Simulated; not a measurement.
## Run report: InP$_{3}$, geometry relaxation (part 1 of 2)

System: InP$_{3}$ (8 atoms in the cell).
Method: DFT PBEsol, scalar-relativistic, plane waves, PAW, no spin polarisation.

The structure derives from an entry of the Crystallography Open Database. It belongs to a series of runs on one base structure; here: atom 7 moved 0.30 A; relaxed back. Figures and captions count atoms from 1; the log counts them from 0 in places.

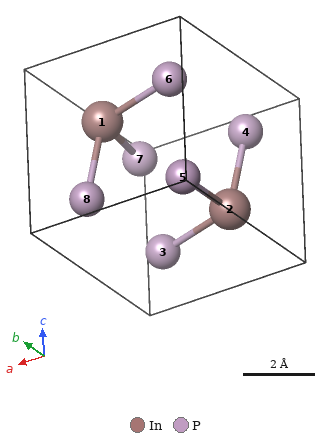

Fig. 1: The input geometry (ball-and-stick view of the cell of the calculation, set on other vectors, seen at an oblique angle; atoms are numbered from 1 in the order of the input). An atom can appear more than once, as a periodic image.

## Input file
```yaml
crystal:
  lattice:
    - [3.7149867674, 2.1448486102, 3.2793763047]
    - [-3.7149867674, 2.1448486102, 3.2793763047]
    - [0.0, -4.2896972204, 3.2793763047]
  atoms:
    - { symbol: In, position: [0.2757689493, 0.2791109666, 0.2702532201] }
    - { symbol: In, position: [0.7292111425, 0.7325531598, 0.7236954133] }
    - { symbol: P, position: [0.7972009294, 0.2470246943, 0.7916852002] }
    - { symbol: P, position: [0.7972009294, 0.8005429467, 0.2381669478] }
    - { symbol: P, position: [0.243682677, 0.8005429467, 0.7916852002] }
    - { symbol: P, position: [0.2077791624, 0.7646394321, 0.2022634332] }
    - { symbol: P, position: [0.7413770473, 0.1644646743, 0.2264688996] }
    - { symbol: P, position: [0.2077791624, 0.2111211797, 0.7557816856] }
basis:
  ecutwfc: 420
kpoints:
  mp_grid: { grid: [6, 6, 6] }
hamiltonian:
  xc: pbesol
scf:
  occupations: { method: gaussian, width: 0.15 }
output:
  forces: true
  stress: true
  eigenvalues: true
relax:
  adjacent_minimum: "off"
  f_tol: 0.01
  max_steps: 80
  cell: { stress_tol: 0.1 }
```

Hardware: 2 threads of Intel Xeon (Granite Rapids), 32 GiB of memory available, shared host.

Launched with:
```bash
dft run input.yaml --threads 2 --pin off --max-ram 5120MiB --backend cpu --events-out ev --progress --plain --runs-dir out
```

## Output
```
Engine: dft, x86_64-unknown-linux-gnu
Pseudopotentials: kind: paw
Pseudopotential: In, paw, valence charge 13, recommended cutoff 420 eV (normal), In.paw
Pseudopotential: P, paw, valence charge 5, recommended cutoff 420 eV (normal), P.paw
Functional definition: PBEsol
  exchange = pbesol_x
  correlation = pbesol_c
Crystal: 8 atoms, lattice volume = 156.782 Å³
Basis set: ecut = 420 eV, 3035 PW (Γ), exchange–correlation on 80×80×80 points (8 copies of the dense FFT grid, shifted against one another)
Bands: 36, of which v1, the nominal top of the filled ones, is band 28 counted from 1 (27 counted from 0)
Symmetry: 1 space group operations
Space group: P1 (ITA 1), of the structure as read, at distance tolerance 5.4e-5 Å
k-points: 112 of 216 (time reversal used)
Non-local potential: In, projectors of the file, l = 0: 2, l = 1: 2, l = 2: 2, l = 3: 2
Non-local potential: P, projectors of the file, l = 0: 2, l = 1: 2, l = 2: 2
PAW form: soft (Blöchl's): semilocal exchange-correlation on the pseudo side does not see the compensation charge
PAW frozen core: In, regenerated for the run's functional, and the local potential with it (the file was generated under x = pbe(κ = 0.804, μ = 0.2195149727645171), c = pbe(β = 0.06672455060314922))
PAW frozen core: P, regenerated for the run's functional, and the local potential with it (the file was generated under x = pbe(κ = 0.804, μ = 0.2195149727645171), c = pbe(β = 0.06672455060314922))
PAW one-centre angular grid: In, 590 points (default); XC on 64 Gauss nodes
PAW one-centre angular grid: P, 110 points (default); XC on 64 Gauss nodes
Initial density: superposition of atomic densities (neutral atoms: chi_scale 0, normalization atom), corrected by the library's trained network
Initial wavefunctions: pseudopotential atomic-orbital guess
Functional: x = pbesol(κ = 0.804, μ = 0.12345679012345678), c = pbesol(β = 0.046)
SCF iter   1: F=—  HF=-15491.317701 eV  |F-HF|=—  |Δ(HF+E_count)|=         —  Δρ=4.40e-3  dr2=4.05e-2  ethr=1.77e-3  ⟨swp⟩=9.5  Hψ=22514  notcnv=0
preconditioner: auto → Kerker (q_TF=auto, 2.298 Å⁻¹)  [metal: Δε(μ)=0.017 eV  Ē_g=11.640 eV  σ=0.150 eV  W_gap=0.06  n_scr=26 (ndim 8)  ℏωp=22.2 eV  f_vac=0.000  D(μ)=0.95/eV (n_scr^D=0)]
SCF iter   2: F=—  HF=-15491.311984 eV  |F-HF|=—  |Δ(HF+E_count)|=   5.72e-3  Δρ=2.55e-3  dr2=1.45e-2  ethr=7.22e-5  ⟨swp⟩=2.1  Hψ=6673  notcnv=0  defer=4
SCF iter   3: F=—  HF=-15491.308400 eV  |F-HF|=—  |Δ(HF+E_count)|=   3.58e-3  Δρ=4.82e-4  dr2=4.03e-4  ethr=2.60e-5  ⟨swp⟩=2.6  Hψ=6788  notcnv=0  defer=4
SCF iter   4: F=—  HF=-15491.308397 eV  |F-HF|=—  |Δ(HF+E_count)|=   2.76e-6  Δρ=1.62e-4  dr2=6.53e-5  ethr=7.20e-7  ⟨swp⟩=2.9  Hψ=7788  notcnv=0  defer=4
SCF iter   5: F=—  HF=-15491.308403 eV  |F-HF|=—  |Δ(HF+E_count)|=   5.84e-6  Δρ=4.59e-5  dr2=5.45e-6  ethr=1.17e-7  ⟨swp⟩=2.2  Hψ=5283  notcnv=0  defer=4
SCF iter   6: F=—  HF=-15491.308405 eV  |F-HF|=—  |Δ(HF+E_count)|=   1.54e-6  Δρ=1.69e-5  dr2=8.32e-7  ethr=9.72e-9  ⟨swp⟩=3.0  Hψ=7101  notcnv=0  defer=4
SCF iter   7: F=-15491.308405 eV  HF=-15491.308405 eV  |F-HF|=2.29e-8  |Δ(HF+E_count)|=   5.19e-8  Δρ=4.52e-6  dr2=5.95e-8  ethr=1.79e-10  ⟨swp⟩=11.2  Hψ=24862  notcnv=0
SCF 1 converged in 7 iterations: F = -15491.308405 eV  dr2 = 5.95e-8
  greatest PAW one-centre occupation: 0.983 electrons in one spin orbital (limit 2), on the In atom at site 0 (counted from 0), in its partial waves of l = 2
relax step   1: F+E_penalty+E_count = -15491.30840470 eV  Δ(F+E_penalty+E_count) = +0.000e0 eV  max|allowed force component| = 2.789e0 eV/Å  Δτ_max = 0.0000 Å  P = +2.132 GPa  Ω = 156.782 Å³  (7 SCF iters, dr2 threshold 1.00e-7 eV, accepted)
Crystal: 8 atoms, lattice volume = 156.765 Å³
Basis set: ecut = 420 eV, 3045 PW (Γ), exchange–correlation on 80×80×80 points (8 copies of the dense FFT grid, shifted against one another)
Initial density: handed on by an earlier stage of this run
Initial wavefunctions: those handed on with the density
iter 1 solved again at ethr=2.23e-4 eV; its pass at ethr=3.10e-3 eV (dr2=1.25e-1 eV) is discarded
SCF iter   1: F=—  HF=-15491.843199 eV  |F-HF|=—  |Δ(HF+E_count)|=         —  Δρ=7.30e-3  dr2=1.08e-1  ethr=2.23e-4  ⟨swp⟩=2.0  Hψ=23035  notcnv=0
preconditioner: auto → Kerker (q_TF=auto, 2.298 Å⁻¹)  [metal: Δε(μ)=0.053 eV  Ē_g=11.609 eV  σ=0.150 eV  W_gap=0.20  n_scr=26 (ndim 8)  ℏωp=22.2 eV  f_vac=0.000  D(μ)=0.77/eV (n_scr^D=0)]
SCF iter   2: F=—  HF=-15491.821660 eV  |F-HF|=—  |Δ(HF+E_count)|=   2.15e-2  Δρ=4.02e-3  dr2=3.06e-2  ethr=1.93e-4  ⟨swp⟩=1.2  Hψ=4195  notcnv=0
SCF iter   3: F=—  HF=-15491.813473 eV  |F-HF|=—  |Δ(HF+E_count)|=   8.19e-3  Δρ=4.88e-4  dr2=5.18e-4  ethr=5.46e-5  ⟨swp⟩=2.0  Hψ=5837  notcnv=0
SCF iter   4: F=—  HF=-15491.813369 eV  |F-HF|=—  |Δ(HF+E_count)|=   1.05e-4  Δρ=1.51e-4  dr2=8.83e-5  ethr=9.26e-7  ⟨swp⟩=2.1  Hψ=5779  notcnv=0
SCF iter   5: F=—  HF=-15491.813356 eV  |F-HF|=—  |Δ(HF+E_count)|=   1.24e-5  Δρ=4.78e-5  dr2=6.65e-6  ethr=1.58e-7  ⟨swp⟩=2.7  Hψ=6337  notcnv=0
SCF iter   6: F=-15491.813355 eV  HF=-15491.813356 eV  |F-HF|=2.39e-7  |Δ(HF+E_count)|=   5.42e-7  Δρ=1.25e-5  dr2=6.18e-7  ethr=1.43e-9  ⟨swp⟩=10.9  Hψ=22015  notcnv=0
SCF 2 converged in 6 iterations: F = -15491.813355 eV  dr2 = 6.18e-7
relax step   2: F+E_penalty+E_count = -15491.81335539 eV  Δ(F+E_penalty+E_count) = -5.050e-1 eV  max|allowed force component| = 8.230e-1 eV/Å  Δτ_max = 0.1947 Å  P = +0.124 GPa  Ω = 156.765 Å³  energy of the carried Pulay correction = +4.279e-6 eV  (6 SCF iters, dr2 threshold 8.00e-7 eV, accepted)
Crystal: 8 atoms, lattice volume = 157.662 Å³
Basis set: ecut = 420 eV, 3083 PW (Γ), exchange–correlation on 80×80×80 points (8 copies of the dense FFT grid, shifted against one another)
iter 1 solved again at ethr=6.76e-5 eV; its pass at ethr=3.10e-3 eV (dr2=3.79e-2 eV) is discarded
SCF iter   1: F=—  HF=-15491.853689 eV  |F-HF|=—  |Δ(HF+E_count)|=         —  Δρ=5.82e-3  dr2=3.87e-2  ethr=6.76e-5  ⟨swp⟩=2.0  Hψ=24775  notcnv=0
preconditioner: auto → Kerker (q_TF=auto, 2.296 Å⁻¹)  [metal: Δε(μ)=0.024 eV  Ē_g=11.593 eV  σ=0.150 eV  W_gap=0.09  n_scr=28 (ndim 8)  ℏωp=22.1 eV  f_vac=0.000  D(μ)=0.97/eV (n_scr^D=0)]
SCF iter   2: F=—  HF=-15491.846130 eV  |F-HF|=—  |Δ(HF+E_count)|=   7.56e-3  Δρ=3.07e-3  dr2=1.09e-2  ethr=6.76e-5  ⟨swp⟩=2.0  Hψ=6971  notcnv=0
SCF iter   3: F=—  HF=-15491.844189 eV  |F-HF|=—  |Δ(HF+E_count)|=   1.94e-3  Δρ=4.55e-4  dr2=3.00e-4  ethr=1.95e-5  ⟨swp⟩=2.5  Hψ=7129  notcnv=0
SCF iter   4: F=—  HF=-15491.844180 eV  |F-HF|=—  |Δ(HF+E_count)|=   8.55e-6  Δρ=1.03e-4  dr2=2.15e-5  ethr=5.36e-7  ⟨swp⟩=2.0  Hψ=4533  notcnv=0
SCF iter   5: F=—  HF=-15491.844181 eV  |F-HF|=—  |Δ(HF+E_count)|=   1.31e-6  Δρ=2.61e-5  dr2=1.60e-6  ethr=3.84e-8  ⟨swp⟩=3.0  Hψ=7992  notcnv=0
SCF iter   6: F=-15491.844181 eV  HF=-15491.844181 eV  |F-HF|=5.31e-8  |Δ(HF+E_count)|=   6.44e-8  Δρ=7.10e-6  dr2=1.43e-7  ethr=1.43e-9  ⟨swp⟩=9.1  Hψ=19318  notcnv=0
SCF 3 converged in 6 iterations: F = -15491.844181 eV  dr2 = 1.43e-7
  greatest PAW one-centre occupation: 0.983 electrons in one spin orbital (limit 2), on the In atom at site 1 (counted from 0), in its partial waves of l = 2
relax step   3: F+E_penalty+E_count = -15491.84418133 eV  Δ(F+E_penalty+E_count) = -3.083e-2 eV  max|allowed force component| = 1.304e-1 eV/Å  Δτ_max = 0.1033 Å  P = -0.315 GPa  Ω = 157.662 Å³  energy of the carried Pulay correction = -2.175e-4 eV  (6 SCF iters, dr2 threshold 8.00e-7 eV, accepted)
Crystal: 8 atoms, lattice volume = 156.972 Å³
Basis set: ecut = 420 eV, 3047 PW (Γ), exchange–correlation on 80×80×80 points (8 copies of the dense FFT grid, shifted against one another)
iter 1 solved again at ethr=3.10e-5 eV; its pass at ethr=3.10e-3 eV (dr2=1.73e-2 eV) is discarded
SCF iter   1: F=—  HF=-15491.878913 eV  |F-HF|=—  |Δ(HF+E_count)|=         —  Δρ=3.87e-3  dr2=1.77e-2  ethr=3.10e-5  ⟨swp⟩=2.4  Hψ=25361  notcnv=0
preconditioner: auto → Kerker (q_TF=auto, 2.298 Å⁻¹)  [metal: Δε(μ)=0.145 eV  Ē_g=11.609 eV  σ=0.150 eV  W_gap=0.45  n_scr=26 (ndim 8)  ℏωp=22.2 eV  f_vac=0.000  D(μ)=0.82/eV (n_scr^D=0)]
SCF iter   2: F=—  HF=-15491.875466 eV  |F-HF|=—  |Δ(HF+E_count)|=   3.45e-3  Δρ=1.99e-3  dr2=4.79e-3  ethr=3.10e-5  ⟨swp⟩=2.1  Hψ=6943  notcnv=0
SCF iter   3: F=—  HF=-15491.874684 eV  |F-HF|=—  |Δ(HF+E_count)|=   7.81e-4  Δρ=3.27e-4  dr2=1.58e-4  ethr=8.55e-6  ⟨swp⟩=2.7  Hψ=7707  notcnv=0
SCF iter   4: F=—  HF=-15491.874682 eV  |F-HF|=—  |Δ(HF+E_count)|=   2.19e-6  Δρ=6.73e-5  dr2=8.11e-6  ethr=2.83e-7  ⟨swp⟩=2.0  Hψ=4642  notcnv=0
SCF iter   5: F=-15491.874683 eV  HF=-15491.874683 eV  |F-HF|=5.18e-8  |Δ(HF+E_count)|=   1.42e-6  Δρ=1.64e-5  dr2=5.91e-7  ethr=1.43e-9  ⟨swp⟩=10.4  Hψ=22034  notcnv=0
SCF 4 converged in 5 iterations: F = -15491.874683 eV  dr2 = 5.91e-7
relax step   4: F+E_penalty+E_count = -15491.87468334 eV  Δ(F+E_penalty+E_count) = -3.050e-2 eV  max|allowed force component| = 1.300e-2 eV/Å  Δτ_max = 0.0593 Å  P = -0.013 GPa  Ω = 156.972 Å³  energy of the carried Pulay correction = -4.716e-5 eV  (5 SCF iters, dr2 threshold 8.00e-7 eV, accepted)
Crystal: 8 atoms, lattice volume = 156.849 Å³
Basis set: ecut = 420 eV, 3043 PW (Γ), exchange–correlation on 80×80×80 points (8 copies of the dense FFT grid, shifted against one another)
iter 1 solved again at ethr=9.64e-7 eV; its pass at ethr=3.10e-3 eV (dr2=5.40e-4 eV) is discarded
SCF iter   1: F=—  HF=-15491.875640 eV  |F-HF|=—  |Δ(HF+E_count)|=         —  Δρ=7.21e-4  dr2=5.37e-4  ethr=9.64e-7  ⟨swp⟩=3.3  Hψ=22264  notcnv=0
preconditioner: auto → Kerker (q_TF=auto, 2.298 Å⁻¹)  [metal: Δε(μ)=0.158 eV  Ē_g=11.607 eV  σ=0.150 eV  W_gap=0.49  n_scr=26 (ndim 8)  ℏωp=22.2 eV  f_vac=0.000  D(μ)=0.81/eV (n_scr^D=0)]
SCF iter   2: F=—  HF=-15491.875540 eV  |F-HF|=—  |Δ(HF+E_count)|=   1.01e-4  Δρ=3.83e-4  dr2=1.54e-4  ethr=9.60e-7  ⟨swp⟩=1.8  Hψ=6323  notcnv=0
SCF iter   3: F=—  HF=-15491.875513 eV  |F-HF|=—  |Δ(HF+E_count)|=   2.62e-5  Δρ=5.35e-5  dr2=5.19e-6  ethr=2.75e-7  ⟨swp⟩=2.4  Hψ=7256  notcnv=0
SCF iter   4: F=—  HF=-15491.875510 eV  |F-HF|=—  |Δ(HF+E_count)|=   3.39e-6  Δρ=1.24e-5  dr2=4.38e-7  ethr=9.26e-9  ⟨swp⟩=2.0  Hψ=4926  notcnv=0
SCF iter   5: F=-15491.875510 eV  HF=-15491.875510 eV  |F-HF|=8.28e-9  |Δ(HF+E_count)|=   1.76e-9  Δρ=3.78e-6  dr2=4.39e-8  ethr=1.02e-10  ⟨swp⟩=8.9  Hψ=20021  notcnv=0
SCF 5 converged in 5 iterations: F = -15491.875510 eV  dr2 = 4.39e-8
relax step   5: F+E_penalty+E_count = -15491.87551006 eV  Δ(F+E_penalty+E_count) = -8.267e-4 eV  max|allowed force component| = 2.919e-3 eV/Å  Δτ_max = 0.0110 Å  P = -0.001 GPa  Ω = 156.849 Å³  energy of the carried Pulay correction = -1.657e-5 eV  (5 SCF iters, dr2 threshold 5.73e-8 eV, accepted)
Initial wavefunctions: pseudopotential atomic-orbital guess (no wavefunctions were taken with the density)
iter 1 solved again at ethr=4.96e-7 eV; its pass at ethr=3.10e-3 eV (dr2=2.78e-4 eV) is discarded
SCF iter   1: F=—  HF=-15491.875532 eV  |F-HF|=—  |Δ(HF+E_count)|=         —  Δρ=4.79e-6  dr2=4.58e-8  ethr=4.96e-7  ⟨swp⟩=4.0  Hψ=33415  notcnv=0
eigensolver tolerance schedule: the retry pair's looser diagonalisation over-reported the residual by 6054.75 of it (diagonalisation noise at 30.58 of the residual, at the tolerance the schedule requests for it); recorded, not acted on — ethr = c·dr2/N_el stays at c = 1.0e-1
preconditioner: auto → Kerker (q_TF=auto, 2.298 Å⁻¹)  [metal: Δε(μ)=0.157 eV  Ē_g=11.607 eV  σ=0.150 eV  W_gap=0.49  n_scr=26 (ndim 8)  ℏωp=22.2 eV  f_vac=0.000  D(μ)=0.82/eV (n_scr^D=0)]
SCF iter   2: F=—  HF=-15491.875529 eV  |F-HF|=—  |Δ(HF+E_count)|=   2.77e-6  Δρ=3.09e-6  dr2=2.58e-8  ethr=8.19e-11  ⟨swp⟩=4.1  Hψ=9567  notcnv=0
SCF iter   3: F=—  HF=-15491.875529 eV  |F-HF|=—  |Δ(HF+E_count)|=   8.75e-9  Δρ=1.29e-6  dr2=4.48e-9  ethr=4.61e-11  ⟨swp⟩=2.6  Hψ=6936  notcnv=0
SCF iter   4: F=—  HF=-15491.875529 eV  |F-HF|=—  |Δ(HF+E_count)|=  6.06e-10  Δρ=8.19e-7  dr2=7.88e-10  ethr=8.00e-12  ⟨swp⟩=2.7  Hψ=6065  notcnv=0
SCF iter   5: F=-15491.875529 eV  HF=-15491.875529 eV  |F-HF|=3.27e-11  |Δ(HF+E_count)|=  2.69e-10  Δρ=2.40e-7  dr2=7.89e-11  ethr=1.00e-12  ⟨swp⟩=8.8  Hψ=17689  notcnv=0
SCF 6 converged in 5 iterations: F = -15491.875529 eV  dr2 = 7.89e-11
relax step   6: F+E_penalty+E_count = -15491.87552899 eV  Δ(F+E_penalty+E_count) = -1.893e-5 eV  max|allowed force component| = 2.924e-3 eV/Å  Δτ_max = 0.0000 Å  P = -0.001 GPa  Ω = 156.849 Å³  stress off target by 2.22e-2 GPa  SCF on the basis re-selected at this cell (its energy is not comparable with the rows above)  (5 SCF iters)
```

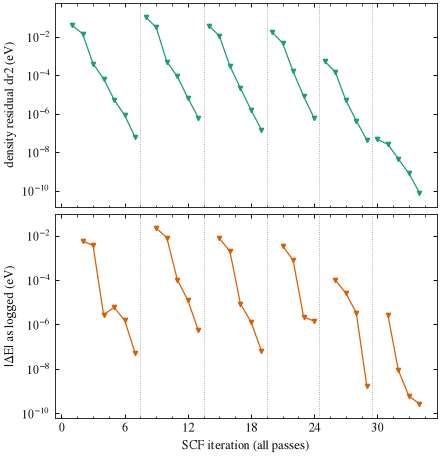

Fig. 2: Convergence of the self-consistent field: density residual dr2 and size of the energy change against the SCF iteration. The dotted lines part the SCF passes of the relaxation: geometry steps, rejected trials and re-solves on a re-selected basis. The 6 passes take 5 to 7 iterations each, 34 in all.

The PBEsol cell relaxation behind this (8 atoms in its input) took 90 s of wall time on 2 threads of Intel Xeon 6975P-C (Granite Rapids). The machine was shared, and the program was a development build.
